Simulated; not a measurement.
## Geometry relaxation, with input and output: AlH$_{2}$BrOF$_{2}$

System: AlH$_{2}$BrOF$_{2}$.
Method: RKS PBE0-D4/def2-SVP.

The input holds or restrains some coordinates. Figures and captions count atoms from 1; the log counts them from 0 in places.

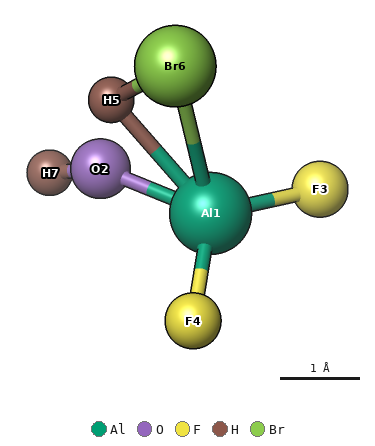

**Figure 1.** The structure as given in the input (ball-and-stick view, seen at a tilt; atoms are numbered from 1 in the order of the input). Sticks mark near contacts. Bond lengths as drawn: Al–Br 2.44 Å, Al–F 1.64 Å, Al–H 1.95 Å, Al–O 1.72 Å, Br–H 1.55 Å and H–O 0.95 Å.

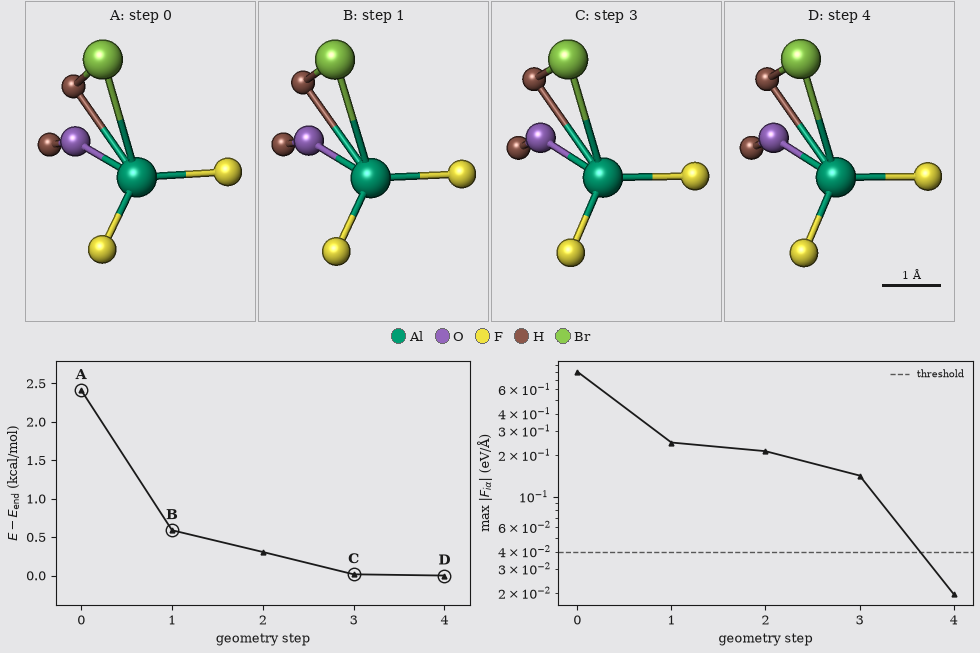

**Figure 2.** Frames of the restrained relaxation (ball-and-stick view, seen at a tilt) above the curves, on which the letters mark them (the first geometry is step 0 here and step 1 in the log).

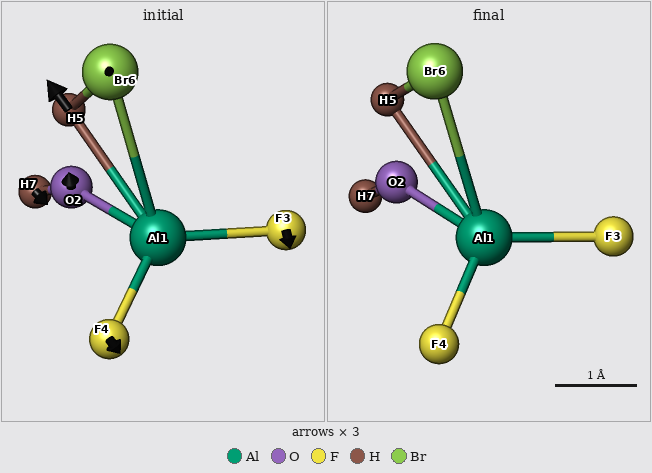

**Figure 3.** Before (left) and after (right) the restrained relaxation, at one scale (ball-and-stick view, seen at a tilt). The black arrows give the displacements, magnified 3 times. The energy falls by 2.41 kcal/mol in 4 geometry steps. Largest force component: 0.81 eV/Å at the start, 0.02 eV/Å at the end. The atom that moves furthest after the best rigid fit is H5 (0.16 Å). By element the largest moves are H 0.16 Å, F 0.08 Å, O 0.08 Å, Br 0.03 Å. Al stays in place. Distances before and after: Al1–H5 1.947 → 2.105 Å, Al1–F3 1.641 → 1.659 Å, O2–H7 0.954 → 0.959 Å. Among the angles that change: Al1–O2–H7 151.7° → 141.0°, Al1–Br6–H5 53.0° → 58.9°, Al1–H5–Br6 87.5° → 82.1°. (Atoms are counted from 1 in the order of the input.)

The input that produced these results follows, with the program's output.

### Input
```yaml
crystal:
  periodic: [false, false, false]
  atoms:
    - {symbol: Al, position_ang: [-0.720900, 0.166700, -0.140800]}
    - {symbol: O, position_ang: [0.967400, 0.457100, -0.300100]}
    - {symbol: F, position_ang: [-1.430200, -0.455300, -1.483700]}
    - {symbol: F, position_ang: [-1.499300, 1.222500, 0.845400]}
    - {symbol: H, position_ang: [0.928300, -0.649300, 0.495300]}
    - {symbol: Br, position_ang: [0.049600, -1.697800, 1.225000]}
    - {symbol: H, position_ang: [1.705100, 0.956200, -0.641200]}
basis:
  gaussian: {orbitals: def2-SVP}
hamiltonian: {xc: pbe0, dispersion: d4}
relax: {f_tol: 0.04, max_steps: 150, escape_saddle: false, constraints: [{distance: [0, 5]}, {distance: [1, 4]}, {distance: [0, 1]}, {distance: [4, 5]}]}
```

Command:
```bash
dft run in.yaml --threads 4 --pin off --events-out ev --progress --plain --max-ram 9574MiB
```

### Log
```
Functional definition: PBE0
  name "PBE0"
  cite "Adamo & Barone, J. Chem. Phys. 110, 6158 (1999) doi:10.1063/1.478522"
  cite "Perdew, Burke & Ernzerhof, Phys. Rev. Lett. 77, 3865 (1996) doi:10.1103/PhysRevLett.77.3865"
  parent pbe
  parameter a = 0.25
  parameter kappa = 0.804
  parameter beta = 0.06672455060314922
  exchange = (1 - a)*pbe_x(kappa = kappa, mu = beta*pi^2/3) + a*exact_x
  correlation = pbe_c(beta = beta)
1018 factors; integrals over basis functions are off by at most 2.9e-4 eV
mean field evaluation 1: about -84120.7358 eV, gradient 6.4e1 eV
mean field evaluation 2: about -84111.5258 eV, gradient 9.8e1 eV
mean field evaluation 4: about -84127.3214 eV, gradient 3.2e0 eV
mean field evaluation 8: about -84127.3584 eV, gradient 1.7e-1 eV
mean field -84127.35840451 eV, -3091.6233977942 hartree, gradient 3.6e-5 eV, S^2 0.000000; 0 other end points of the search recorded, 0 dependent functions left out
the calculation of the forces begins
reference -84127.35843465 eV, -3091.6233989017 hartree; 38, 38 occupied and 64, 64 virtual orbitals, 1018 factors
relax step   1: F+E_penalty+E_count = -84127.48723534 eV  Δ(F+E_penalty+E_count) = +0.000e0 eV  max|allowed force component| = 8.068e-1 eV/Å  Δτ_max = 0.0000 Å  (25 SCF iters, accepted)
  distance Al 0 - Br 5 held at 2.436276 Å   reaction = -2.9033e-1 eV/Å
  distance O 1 - H 4 held at 1.363199 Å   reaction = +3.4281e-1 eV/Å
  distance Al 0 - O 1 held at 1.720484 Å   reaction = -6.7747e-1 eV/Å
  distance H 4 - Br 5 held at 1.550461 Å   reaction = -1.0720e0 eV/Å
these checks for a lower state are left out or cut short: starts, cluster_reference, orbital_swaps, neighbouring_geometries, increment
1018 factors; integrals over basis functions are off by at most 3.0e-4 eV
mean field evaluation 16: about -84127.3867 eV, gradient 3.8e0 eV
mean field -84127.43765501 eV, -3091.6263101964 hartree, gradient 1.2e-5 eV, S^2 0.000000; 0 other end points of the search recorded, 0 dependent functions left out
the calculation of the forces begins
reference -84127.43768516 eV, -3091.6263113042 hartree; 38, 38 occupied and 64, 64 virtual orbitals, 1018 factors
relax step   2: F+E_penalty+E_count = -84127.56626419 eV  Δ(F+E_penalty+E_count) = -7.903e-2 eV  max|allowed force component| = 2.470e-1 eV/Å  Δτ_max = 0.0958 Å  (28 SCF iters, accepted)
  distance Al 0 - Br 5 held at 2.436276 Å   reaction = -3.0513e-1 eV/Å
  distance O 1 - H 4 held at 1.363199 Å   reaction = +3.5348e-1 eV/Å
  distance Al 0 - O 1 held at 1.720484 Å   reaction = -1.0474e0 eV/Å
  distance H 4 - Br 5 held at 1.550461 Å   reaction = -1.1625e0 eV/Å
these checks for a lower state are left out or cut short: starts, cluster_reference, orbital_swaps, neighbouring_geometries, increment
1018 factors; integrals over basis functions are off by at most 3.0e-4 eV
mean field -84127.45019099 eV, -3091.6267708852 hartree, gradient 1.2e-5 eV, S^2 0.000000; 0 other end points of the search recorded, 0 dependent functions left out
the calculation of the forces begins
reference -84127.45022109 eV, -3091.6267719911 hartree; 38, 38 occupied and 64, 64 virtual orbitals, 1018 factors
relax step   3: F+E_penalty+E_count = -84127.57853176 eV  Δ(F+E_penalty+E_count) = -1.227e-2 eV  max|allowed force component| = 2.137e-1 eV/Å  Δτ_max = 0.0354 Å  (28 SCF iters, accepted)
  distance Al 0 - Br 5 held at 2.436276 Å   reaction = -3.8738e-1 eV/Å
  distance O 1 - H 4 held at 1.363199 Å   reaction = +3.5075e-1 eV/Å
  distance Al 0 - O 1 held at 1.720484 Å   reaction = -1.2151e0 eV/Å
  distance H 4 - Br 5 held at 1.550461 Å   reaction = -1.1505e0 eV/Å
these checks for a lower state are left out or cut short: starts, cluster_reference, orbital_swaps, neighbouring_geometries, increment
1018 factors; integrals over basis functions are off by at most 3.2e-4 eV
mean field evaluation 32: about -84127.4630 eV, gradient 1.2e-1 eV
mean field -84127.46301510 eV, -3091.6272421623 hartree, gradient 1.1e-5 eV, S^2 0.000000; 0 other end points of the search recorded, 0 dependent functions left out
the calculation of the forces begins
reference -84127.46304508 eV, -3091.6272432641 hartree; 38, 38 occupied and 64, 64 virtual orbitals, 1018 factors
relax step   4: F+E_penalty+E_count = -84127.59113976 eV  Δ(F+E_penalty+E_count) = -1.261e-2 eV  max|allowed force component| = 1.423e-1 eV/Å  Δτ_max = 0.0637 Å  (28 SCF iters, accepted)
  distance Al 0 - Br 5 held at 2.436276 Å   reaction = -3.7818e-1 eV/Å
  distance O 1 - H 4 held at 1.363199 Å   reaction = +7.8375e-2 eV/Å
  distance Al 0 - O 1 held at 1.720484 Å   reaction = -1.3623e0 eV/Å
  distance H 4 - Br 5 held at 1.550461 Å   reaction = -1.1349e0 eV/Å
these checks for a lower state are left out or cut short: starts, cluster_reference, orbital_swaps, neighbouring_geometries, increment
1018 factors; integrals over basis functions are off by at most 3.2e-4 eV
mean field -84127.46378003 eV, -3091.6272702731 hartree, gradient 1.2e-5 eV, S^2 0.000000; 0 other end points of the search recorded, 0 dependent functions left out
the calculation of the forces begins
reference -84127.46381002 eV, -3091.6272713753 hartree; 38, 38 occupied and 64, 64 virtual orbitals, 1018 factors
relax step   5: F+E_penalty+E_count = -84127.59184100 eV  Δ(F+E_penalty+E_count) = -7.012e-4 eV  max|allowed force component| = 1.965e-2 eV/Å  Δτ_max = 0.0073 Å  (29 SCF iters, accepted)
  distance Al 0 - Br 5 held at 2.436276 Å   reaction = -4.1151e-1 eV/Å
  distance O 1 - H 4 held at 1.363199 Å   reaction = +2.0359e-1 eV/Å
  distance Al 0 - O 1 held at 1.720484 Å   reaction = -1.2530e0 eV/Å
  distance H 4 - Br 5 held at 1.550461 Å   reaction = -1.0959e0 eV/Å
1018 factors; integrals over basis functions are off by at most 3.2e-4 eV
mean field -84127.46378003 eV, -3091.6272702731 hartree, gradient 1.2e-5 eV, S^2 0.000000; 1 other end points of the search recorded, 0 dependent functions left out
the calculation of the forces begins
reference -84127.46381002 eV, -3091.6272713753 hartree; 38, 38 occupied and 64, 64 virtual orbitals, 1018 factors
Total energy: -84127.59187099 eV, -3091.6319775291 hartree
Atom 0 at    -0.723606     0.164347    -0.138977 Å, force    -1.393192     0.154503    -0.153849 eV/Å
Atom 1 at     0.977753     0.393387    -0.252927 Å, force     1.236643    -0.007920     0.043738 eV/Å
Atom 2 at    -1.476786    -0.392361    -1.507830 Å, force     0.003821    -0.006188     0.005746 eV/Å
Atom 3 at    -1.545898     1.263465     0.791926 Å, force     0.003536    -0.007087     0.004658 eV/Å
Atom 4 at     1.066000    -0.709768     0.543046 Å, force     0.704589     0.850484    -0.592012 eV/Å
Atom 5 at     0.076285    -1.691688     1.221446 Å, force    -0.575051    -0.996819     0.701322 eV/Å
Atom 6 at     1.626252     0.972718    -0.656783 Å, force     0.019653     0.013028    -0.009603 eV/Å
Dipole moment:     0.825056     0.007388     0.016891 e Å
```

### Trajectory as extended XYZ (Å, eV, eV/Å), 5 frames, from step=1 to step=5
```
7
Properties=species:S:1:pos:R:3:forces:R:3 step=1 energy=-84127.48723
Al   -0.7209    0.1667   -0.1408   -0.9011   0.2042  -0.1759
O     0.9674    0.4571   -0.3001    0.6012  -0.4423   0.3393
F    -1.4302   -0.4553   -1.4837   -0.3455  -0.1136  -0.4164
F    -1.4993    1.2225    0.8454   -0.3646   0.3496   0.2266
H     0.9283   -0.6493    0.4953    1.4242   0.7151  -0.4737
Br    0.0496   -1.6978    1.2250   -0.5001  -0.8041   0.5649
H     1.7051    0.9562   -0.6412    0.0858   0.0911  -0.0648
7
Properties=species:S:1:pos:R:3:forces:R:3 step=2 energy=-84127.56626
Al   -0.7436    0.1681   -0.1426   -0.9137   0.0975  -0.0989
O     0.9510    0.4308   -0.2817    1.2963  -0.2245   0.2012
F    -1.4574   -0.4296   -1.5027   -0.2361  -0.0484  -0.2186
F    -1.5264    1.2476    0.8262   -0.2460   0.1861   0.1062
H     1.0189   -0.6731    0.5152    0.8245   0.9383  -0.6517
Br    0.0729   -1.6827    1.2150   -0.5889  -1.0237   0.7203
H     1.6847    0.9390   -0.6294   -0.1360   0.0747  -0.0584
7
Properties=species:S:1:pos:R:3:forces:R:3 step=3 energy=-84127.57853
Al   -0.7453    0.1666   -0.1415   -1.1283   0.1379  -0.1336
O     0.9518    0.4173   -0.2719    1.4378  -0.1422   0.1457
F    -1.4722   -0.4157   -1.5105   -0.1035   0.0115  -0.0244
F    -1.5411    1.2590    0.8148   -0.1040   0.0241  -0.0071
H     1.0510   -0.6846    0.5245    0.6636   0.9687  -0.6784
Br    0.0832   -1.6807    1.2138   -0.6203  -1.0838   0.7627
H     1.6725    0.9383   -0.6293   -0.1453   0.0838  -0.0650
7
Properties=species:S:1:pos:R:3:forces:R:3 step=4 energy=-84127.59114
Al   -0.7231    0.1695   -0.1428   -1.4124   0.1138  -0.1235
O     0.9793    0.3927   -0.2525    1.4018   0.1713  -0.0824
F    -1.4768   -0.3996   -1.5071    0.0132   0.0314   0.0173
F    -1.5458    1.2607    0.7984    0.0146  -0.0066  -0.0348
H     1.0660   -0.7105    0.5435    0.6861   0.8320  -0.5791
Br    0.0703   -1.6884    1.2189   -0.5609  -1.0065   0.7087
H     1.6300    0.9758   -0.6585   -0.1423  -0.1352   0.0938
7
Properties=species:S:1:pos:R:3:forces:R:3 step=5 energy=-84127.59184
Al   -0.7236    0.1643   -0.1390   -1.3932   0.1545  -0.1538
O     0.9778    0.3934   -0.2529    1.2366  -0.0079   0.0437
F    -1.4768   -0.3924   -1.5078    0.0038  -0.0062   0.0057
F    -1.5459    1.2635    0.7919    0.0035  -0.0071   0.0047
H     1.0660   -0.7098    0.5430    0.7046   0.8505  -0.5920
Br    0.0763   -1.6917    1.2214   -0.5751  -0.9968   0.7013
H     1.6263    0.9727   -0.6568    0.0197   0.0130  -0.0096
```

### Summary

```csv
quantity,value
outcome,converged under the restraints of the input
total energy,−84127.5919 eV
mean-field energy,−84127.4638 eV
dispersion energy,−0.1281 eV
SCF solution under orbital rotations,stable
"largest force (length of the vector) at the end, held atoms and coordinates included",1.410 eV/Å
dipole moment,3.96 D
hardware,"4 threads of Arm Neoverse V2, 23 GiB of memory available, shared host"
wall time,8 s (CPU time 28 s)
peak memory,0.23 GiB
```
